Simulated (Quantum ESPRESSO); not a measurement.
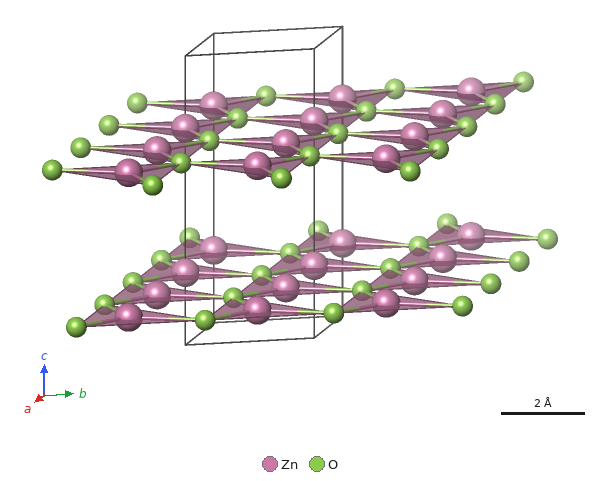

The structure as given in the input (polyhedral view of the cell of the calculation, repeated 3 × 2 × 1, seen slightly off an axis; polyhedra are completed across the faces of the cell). An atom can appear more than once, as a periodic image.

## Run report: ZnO, band-structure run (part 1 of 3)

The run: band-structure run of ZnO (P6₃/mmc, 4 atoms in the cell). Method and program: Kohn-Sham DFT of a periodic cell, r2SCAN, SG15 PBE 1.2, no spin polarisation (Quantum ESPRESSO 7.5).

The structure derives from a Materials Project entry.

### The input
```
&CONTROL
  calculation = 'scf'
  prefix = 'pwscf'
  outdir = './tmp'
  pseudo_dir = './pseudo'
  tprnfor = .true.
  tstress = .true.
  disk_io = 'low'
/
&SYSTEM
  ibrav = 0
  celldm(1) = 8
  nat = 4
  ntyp = 2
  ecutwfc = 88
  nbnd = 36
  input_dft = 'r2scan'
  occupations = 'smearing'
  smearing = 'fd'
  degauss = 0.00367493
  nosym = .true.
/
&ELECTRONS
  conv_thr = 1d-08
  electron_maxstep = 120
  mixing_beta = 0.5
/
ATOMIC_SPECIES
Zn    65.3800 Zn_ONCV_PBE-1.2.upf
O     15.9990 O_ONCV_PBE-1.2.upf
CELL_PARAMETERS alat
  0.7766696795884   0.0000000000000   0.0000000000000
 -0.3883348397824   0.6726156728625   0.0000000000000
  0.0000000000000   0.0000000000000   1.6843226624009
ATOMIC_POSITIONS crystal
Zn     0.0000000000    0.0000000000    0.2500000000
Zn     0.0000000000    0.0000000000    0.7500000000
O      0.6666666667    0.3333333333    0.7500000000
O      0.3333333333    0.6666666667    0.2500000000
K_POINTS automatic
7 7 3 0 0 0
```

### File bands.in
```
&CONTROL
  calculation = 'bands'
  prefix = 'pwscf'
  outdir = './tmp'
  pseudo_dir = './pseudo'
  disk_io = 'low'
  verbosity = 'high'
/
&SYSTEM
  ibrav = 0
  celldm(1) = 8
  nat = 4
  ntyp = 2
  ecutwfc = 88
  nbnd = 36
  input_dft = 'r2scan'
  occupations = 'smearing'
  smearing = 'fd'
  degauss = 0.00367493
  nosym = .true.
/
&ELECTRONS
  conv_thr = 1d-08
  electron_maxstep = 120
  mixing_beta = 0.5
  diago_full_acc = .true.
  startingwfc = 'random'
/
ATOMIC_SPECIES
Zn    65.3800 Zn_ONCV_PBE-1.2.upf
O     15.9990 O_ONCV_PBE-1.2.upf
CELL_PARAMETERS alat
  0.7766696795884   0.0000000000000   0.0000000000000
 -0.3883348397824   0.6726156728625   0.0000000000000
  0.0000000000000   0.0000000000000   1.6843226624009
ATOMIC_POSITIONS crystal
Zn     0.0000000000    0.0000000000    0.2500000000
Zn     0.0000000000    0.0000000000    0.7500000000
O      0.6666666667    0.3333333333    0.7500000000
O      0.3333333333    0.6666666667    0.2500000000
K_POINTS crystal
60
 0.0000000000  0.0000000000  0.0000000000 1
 0.0625000000  0.0000000000  0.0000000000 1
 0.1250000000  0.0000000000  0.0000000000 1
 0.1875000000  0.0000000000  0.0000000000 1
 0.2500000000  0.0000000000  0.0000000000 1
 0.3125000000  0.0000000000  0.0000000000 1
 0.3750000000  0.0000000000  0.0000000000 1
 0.4375000000  0.0000000000  0.0000000000 1
 0.5000000000  0.0000000000  0.0000000000 1
 0.4583333333  0.0833333333  0.0000000000 1
 0.4166666667  0.1666666667  0.0000000000 1
 0.3750000000  0.2500000000  0.0000000000 1
 0.3333333333  0.3333333333  0.0000000000 1
 0.3000000000  0.3000000000  0.0000000000 1
 0.2666666667  0.2666666667  0.0000000000 1
 0.2333333333  0.2333333333  0.0000000000 1
 0.2000000000  0.2000000000  0.0000000000 1
 0.1666666667  0.1666666667  0.0000000000 1
 0.1333333333  0.1333333333  0.0000000000 1
 0.1000000000  0.1000000000  0.0000000000 1
 0.0666666667  0.0666666667  0.0000000000 1
 0.0333333333  0.0333333333  0.0000000000 1
 0.0000000000  0.0000000000  0.0000000000 1
 0.0000000000  0.0000000000  0.1666666667 1
 0.0000000000  0.0000000000  0.3333333333 1
 0.0000000000  0.0000000000  0.5000000000 1
 0.0555555556  0.0000000000  0.5000000000 1
 0.1111111111  0.0000000000  0.5000000000 1
 0.1666666667  0.0000000000  0.5000000000 1
 0.2222222222  0.0000000000  0.5000000000 1
 0.2777777778  0.0000000000  0.5000000000 1
 0.3333333333  0.0000000000  0.5000000000 1
 0.3888888889  0.0000000000  0.5000000000 1
 0.4444444444  0.0000000000  0.5000000000 1
 0.5000000000  0.0000000000  0.5000000000 1
 0.4666666667  0.0666666667  0.5000000000 1
 0.4333333333  0.1333333333  0.5000000000 1
 0.4000000000  0.2000000000  0.5000000000 1
 0.3666666667  0.2666666667  0.5000000000 1
 0.3333333333  0.3333333333  0.5000000000 1
 0.3030303030  0.3030303030  0.5000000000 1
 0.2727272727  0.2727272727  0.5000000000 1
 0.2424242424  0.2424242424  0.5000000000 1
 0.2121212121  0.2121212121  0.5000000000 1
 0.1818181818  0.1818181818  0.5000000000 1
 0.1515151515  0.1515151515  0.5000000000 1
 0.1212121212  0.1212121212  0.5000000000 1
 0.0909090909  0.0909090909  0.5000000000 1
 0.0606060606  0.0606060606  0.5000000000 1
 0.0303030303  0.0303030303  0.5000000000 1
 0.0000000000  0.0000000000  0.5000000000 1
 0.5000000000  0.0000000000  0.5000000000 1
 0.5000000000  0.0000000000  0.3333333333 1
 0.5000000000  0.0000000000  0.1666666667 1
 0.5000000000  0.0000000000  0.0000000000 1
 0.3333333333  0.3333333333  0.0000000000 1
 0.3333333333  0.3333333333  0.1250000000 1
 0.3333333333  0.3333333333  0.2500000000 1
 0.3333333333  0.3333333333  0.3750000000 1
 0.3333333333  0.3333333333  0.5000000000 1
```

Launched with:
```bash
OMP_NUM_THREADS=1 mpirun -n 2 pw.x -nk 2 -in pw.in > pw.out
OMP_NUM_THREADS=1 mpirun -n 2 pw.x -nk 2 -in bands.in > bands.out
```

### Log
```
This program is part of the open-source Quantum ESPRESSO suite
     for quantum simulation of materials; please cite
         "P. Giannozzi et al., J. Phys.:Condens. Matter 21 395502 (2009);
         "P. Giannozzi et al., J. Phys.:Condens. Matter 29 465901 (2017);
         "P. Giannozzi et al., J. Chem. Phys. 152 154105 (2020);
          URL
     in publications or presentations arising from this work. More details at

     IMPORTANT: XC functional enforced from input :
     Exchange-correlation= R2SCAN
                           (   0   0   0   0   0 497 498)
     Any further DFT definition will be discarded
     Please, verify this is what you really want

     K-points division:     npool     =       2
     Subspace diagonalization in iterative solution of the eigenvalue problem:
     a serial algorithm will be used

     G-vector sticks info
     --------------------
     sticks:   dense  smooth     PW     G-vecs:    dense   smooth      PW
     Sum         931     931    283                50283    50283    8259

     Using Slab Decomposition

     bravais-lattice index     =            0
     lattice parameter (alat)  =       8.0000  a.u.
     unit-cell volume          =     450.5039 (a.u.)^3
     number of atoms/cell      =            4
     number of atomic types    =            2
     number of electrons       =        52.00
     number of Kohn-Sham states=           36
     kinetic-energy cutoff     =      88.0000  Ry
     charge density cutoff     =     352.0000  Ry
     scf convergence threshold =      1.0E-08
     mixing beta               =       0.5000
     number of iterations used =            8  plain     mixing
     Exchange-correlation= R2SCAN
                           (   0   0   0   0   0 497 498)

     celldm(1)=   8.000000  celldm(2)=   0.000000  celldm(3)=   0.000000
     celldm(4)=   0.000000  celldm(5)=   0.000000  celldm(6)=   0.000000

     crystal axes: (cart. coord. in units of alat)
               a(1) = (   0.776670   0.000000   0.000000 )
               a(2) = (  -0.388335   0.672616   0.000000 )
               a(3) = (   0.000000   0.000000   1.684323 )

     reciprocal axes: (cart. coord. in units 2 pi/alat)
               b(1) = (  1.287549  0.743367 -0.000000 )
               b(2) = (  0.000000  1.486733  0.000000 )
               b(3) = (  0.000000 -0.000000  0.593710 )

     PseudoPot. # 1 for Zn read from file:
     Zn_ONCV_PBE-1.2.upf
     Pseudo is Norm-conserving, Zval = 20.0
     Generated using ONCVPSP code by D. R. Hamann
     Using radial grid of  602 points,  6 beta functions with:
                l(1) =   0
                l(2) =   0
                l(3) =   1
                l(4) =   1
                l(5) =   2
                l(6) =   2

     PseudoPot. # 2 for O  read from file:
     O_ONCV_PBE-1.2.upf
     Pseudo is Norm-conserving, Zval =  6.0
     Generated using ONCVPSP code by D. R. Hamann
     Using radial grid of  602 points,  4 beta functions with:
                l(1) =   0
                l(2) =   0
                l(3) =   1
                l(4) =   1

     atomic species   valence    mass     pseudopotential
     Zn               20.00    65.38000     Zn( 1.00)
     O                 6.00    15.99900     O ( 1.00)

     No symmetry found

   Cartesian axes

     site n.     atom                  positions (alat units)
         1        Zn     tau(   1) = (   0.0000000   0.0000000   0.4210807  )
         2        Zn     tau(   2) = (   0.0000000   0.0000000   1.2632420  )
         3        O      tau(   3) = (   0.3883348   0.2242052   1.2632420  )
         4        O      tau(   4) = (  -0.0000000   0.4484104   0.4210807  )

     number of k points=    74  Fermi-Dirac smearing, width (Ry)=  0.0037
                       cart. coord. in units 2pi/alat
        k(    1) = (   0.0000000   0.0000000   0.0000000), wk =   0.0136054
        k(    2) = (   0.0000000   0.0000000   0.1979035), wk =   0.0272109
        k(    3) = (   0.0000000   0.2123904   0.0000000), wk =   0.0272109
        k(    4) = (   0.0000000   0.2123904   0.1979035), wk =   0.0272109
        k(    5) = (   0.0000000   0.2123904  -0.1979035), wk =   0.0272109
        k(    6) = (   0.0000000   0.4247809   0.0000000), wk =   0.0272109
        k(    7) = (   0.0000000   0.4247809   0.1979035), wk =   0.0272109
        k(    8) = (   0.0000000   0.4247809  -0.1979035), wk =   0.0272109
        k(    9) = (   0.0000000   0.6371713   0.0000000), wk =   0.0272109
        k(   10) = (   0.0000000   0.6371713   0.1979035), wk =   0.0272109
        k(   11) = (   0.0000000   0.6371713  -0.1979035), wk =   0.0272109
        k(   12) = (   0.1839355   0.1061952   0.0000000), wk =   0.0272109
        k(   13) = (   0.1839355   0.1061952   0.1979035), wk =   0.0272109
        k(   14) = (   0.1839355   0.1061952  -0.1979035), wk =   0.0272109
        k(   15) = (   0.1839355   0.3185857   0.0000000), wk =   0.0272109
        k(   16) = (   0.1839355   0.3185857   0.1979035), wk =   0.0272109
        k(   17) = (   0.1839355   0.3185857  -0.1979035), wk =   0.0272109
        k(   18) = (   0.1839355   0.5309761   0.0000000), wk =   0.0272109
        k(   19) = (   0.1839355   0.5309761   0.1979035), wk =   0.0272109
        k(   20) = (   0.1839355   0.5309761  -0.1979035), wk =   0.0272109
        k(   21) = (   0.1839355   0.7433666   0.0000000), wk =   0.0272109
        k(   22) = (   0.1839355   0.7433666   0.1979035), wk =   0.0272109
        k(   23) = (   0.1839355   0.7433666  -0.1979035), wk =   0.0272109
        k(   24) = (   0.1839355  -0.5309761   0.0000000), wk =   0.0272109
        k(   25) = (   0.1839355  -0.5309761   0.1979035), wk =   0.0272109
        k(   26) = (   0.1839355  -0.5309761  -0.1979035), wk =   0.0272109
        k(   27) = (   0.1839355  -0.3185857   0.0000000), wk =   0.0272109
        k(   28) = (   0.1839355  -0.3185857   0.1979035), wk =   0.0272109
        k(   29) = (   0.1839355  -0.3185857  -0.1979035), wk =   0.0272109
        k(   30) = (   0.1839355  -0.1061952   0.0000000), wk =   0.0272109
        k(   31) = (   0.1839355  -0.1061952   0.1979035), wk =   0.0272109
        k(   32) = (   0.1839355  -0.1061952  -0.1979035), wk =   0.0272109
        k(   33) = (   0.3678710   0.2123904   0.0000000), wk =   0.0272109
        k(   34) = (   0.3678710   0.2123904   0.1979035), wk =   0.0272109
        k(   35) = (   0.3678710   0.2123904  -0.1979035), wk =   0.0272109
        k(   36) = (   0.3678710   0.4247809   0.0000000), wk =   0.0272109
        k(   37) = (   0.3678710   0.4247809   0.1979035), wk =   0.0272109
        k(   38) = (   0.3678710   0.4247809  -0.1979035), wk =   0.0272109
        k(   39) = (   0.3678710   0.6371713   0.0000000), wk =   0.0272109
        k(   40) = (   0.3678710   0.6371713   0.1979035), wk =   0.0272109
        k(   41) = (   0.3678710   0.6371713  -0.1979035), wk =   0.0272109
        k(   42) = (   0.3678710   0.8495618   0.0000000), wk =   0.0272109
        k(   43) = (   0.3678710   0.8495618   0.1979035), wk =   0.0272109
        k(   44) = (   0.3678710   0.8495618  -0.1979035), wk =   0.0272109
        k(   45) = (   0.3678710  -0.4247809   0.0000000), wk =   0.0272109
        k(   46) = (   0.3678710  -0.4247809   0.1979035), wk =   0.0272109
        k(   47) = (   0.3678710  -0.4247809  -0.1979035), wk =   0.0272109
        k(   48) = (   0.3678710  -0.2123904   0.0000000), wk =   0.0272109
        k(   49) = (   0.3678710  -0.2123904   0.1979035), wk =   0.0272109
        k(   50) = (   0.3678710  -0.2123904  -0.1979035), wk =   0.0272109
        k(   51) = (   0.3678710  -0.0000000   0.0000000), wk =   0.0272109
        k(   52) = (   0.3678710  -0.0000000   0.1979035), wk =   0.0272109
        k(   53) = (   0.3678710  -0.0000000  -0.1979035), wk =   0.0272109
        k(   54) = (   0.5518066   0.3185857   0.0000000), wk =   0.0272109
        k(   55) = (   0.5518066   0.3185857   0.1979035), wk =   0.0272109
        k(   56) = (   0.5518066   0.3185857  -0.1979035), wk =   0.0272109
        k(   57) = (   0.5518066   0.5309761   0.0000000), wk =   0.0272109
        k(   58) = (   0.5518066   0.5309761   0.1979035), wk =   0.0272109
        k(   59) = (   0.5518066   0.5309761  -0.1979035), wk =   0.0272109
        k(   60) = (   0.5518066   0.7433666   0.0000000), wk =   0.0272109
        k(   61) = (   0.5518066   0.7433666   0.1979035), wk =   0.0272109
        k(   62) = (   0.5518066   0.7433666  -0.1979035), wk =   0.0272109
        k(   63) = (   0.5518066   0.9557570   0.0000000), wk =   0.0272109
        k(   64) = (   0.5518066   0.9557570   0.1979035), wk =   0.0272109
        k(   65) = (   0.5518066   0.9557570  -0.1979035), wk =   0.0272109
        k(   66) = (   0.5518066  -0.3185857   0.0000000), wk =   0.0272109
        k(   67) = (   0.5518066  -0.3185857   0.1979035), wk =   0.0272109
        k(   68) = (   0.5518066  -0.3185857  -0.1979035), wk =   0.0272109
        k(   69) = (   0.5518066  -0.1061952   0.0000000), wk =   0.0272109
        k(   70) = (   0.5518066  -0.1061952   0.1979035), wk =   0.0272109
        k(   71) = (   0.5518066  -0.1061952  -0.1979035), wk =   0.0272109
        k(   72) = (   0.5518066   0.1061952   0.0000000), wk =   0.0272109
        k(   73) = (   0.5518066   0.1061952   0.1979035), wk =   0.0272109
        k(   74) = (   0.5518066   0.1061952  -0.1979035), wk =   0.0272109

     Dense  grid:    50283 G-vectors     FFT dimensions: (  40,  40,  81)

     WARNING: libxc functional with ID  497 depends
      on external parameters: check the user_guide of
      QE if you need to modify them or to check their
      default values.

     WARNING: libxc functional with ID  498 depends
      on external parameters: check the user_guide of
      QE if you need to modify them or to check their
      default values.

     Initial potential from superposition of free atoms

     starting charge      51.9527, renormalised to      52.0000
     Starting wfcs are random

     Self-consistent Calculation

     iteration #  1     ecut=    88.00 Ry     beta= 0.50
     Davidson diagonalization with overlap
     ethr =  1.00E-02,  avg # of iterations = 11.3

     total energy              =    -864.49329825 Ry
     estimated scf accuracy    <     405.03232732 Ry

     iteration #  2     ecut=    88.00 Ry     beta= 0.50
     Davidson diagonalization with overlap
     ethr =  1.00E-02,  avg # of iterations =  1.2

     total energy              =    -864.66451599 Ry
     estimated scf accuracy    <      89.52286226 Ry

     iteration #  3     ecut=    88.00 Ry     beta= 0.50
     Davidson diagonalization with overlap
     ethr =  1.00E-02,  avg # of iterations =  1.0

     total energy              =    -864.69282369 Ry
     estimated scf accuracy    <       6.75536280 Ry

     iteration #  4     ecut=    88.00 Ry     beta= 0.50
     Davidson diagonalization with overlap
     ethr =  1.00E-02,  avg # of iterations =  1.0

     total energy              =    -864.80958949 Ry
     estimated scf accuracy    <       0.02312731 Ry

     iteration #  5     ecut=    88.00 Ry     beta= 0.50
     Davidson diagonalization with overlap
     ethr =  4.45E-05,  avg # of iterations =  3.1

     total energy              =    -864.81095381 Ry
     estimated scf accuracy    <       0.00388370 Ry

     iteration #  6     ecut=    88.00 Ry     beta= 0.50
     Davidson diagonalization with overlap
     ethr =  7.47E-06,  avg # of iterations =  2.9

     total energy              =    -864.81096226 Ry
     estimated scf accuracy    <       0.00380027 Ry

     iteration #  7     ecut=    88.00 Ry     beta= 0.50
     Davidson diagonalization with overlap
     ethr =  7.31E-06,  avg # of iterations =  1.0

     total energy              =    -864.81098301 Ry
     estimated scf accuracy    <       0.00006251 Ry

     iteration #  8     ecut=    88.00 Ry     beta= 0.50
     Davidson diagonalization with overlap
     ethr =  1.20E-07,  avg # of iterations =  1.1

     total energy              =    -864.81098347 Ry
     estimated scf accuracy    <       0.00002165 Ry

     iteration #  9     ecut=    88.00 Ry     beta= 0.50
     Davidson diagonalization with overlap
     ethr =  4.16E-08,  avg # of iterations =  1.0

     total energy              =    -864.81098360 Ry
     estimated scf accuracy    <       0.00000112 Ry

     iteration # 10     ecut=    88.00 Ry     beta= 0.50
     Davidson diagonalization with overlap
     ethr =  2.16E-09,  avg # of iterations =  1.0

     total energy              =    -864.81098361 Ry
     estimated scf accuracy    <       0.00000009 Ry

     iteration # 11     ecut=    88.00 Ry     beta= 0.50
     Davidson diagonalization with overlap
     ethr =  1.72E-10,  avg # of iterations =  1.0

     total energy              =    -864.81098361 Ry
     estimated scf accuracy    <       0.00000006 Ry

     iteration # 12     ecut=    88.00 Ry     beta= 0.50
     Davidson diagonalization with overlap
     ethr =  1.08E-10,  avg # of iterations =  1.0
```

The r2SCAN band structure behind this (4 atoms in its input) took 4.6 min on 2 MPI ranks of AMD EPYC 9R45 (Zen 5). The host was shared with other jobs.
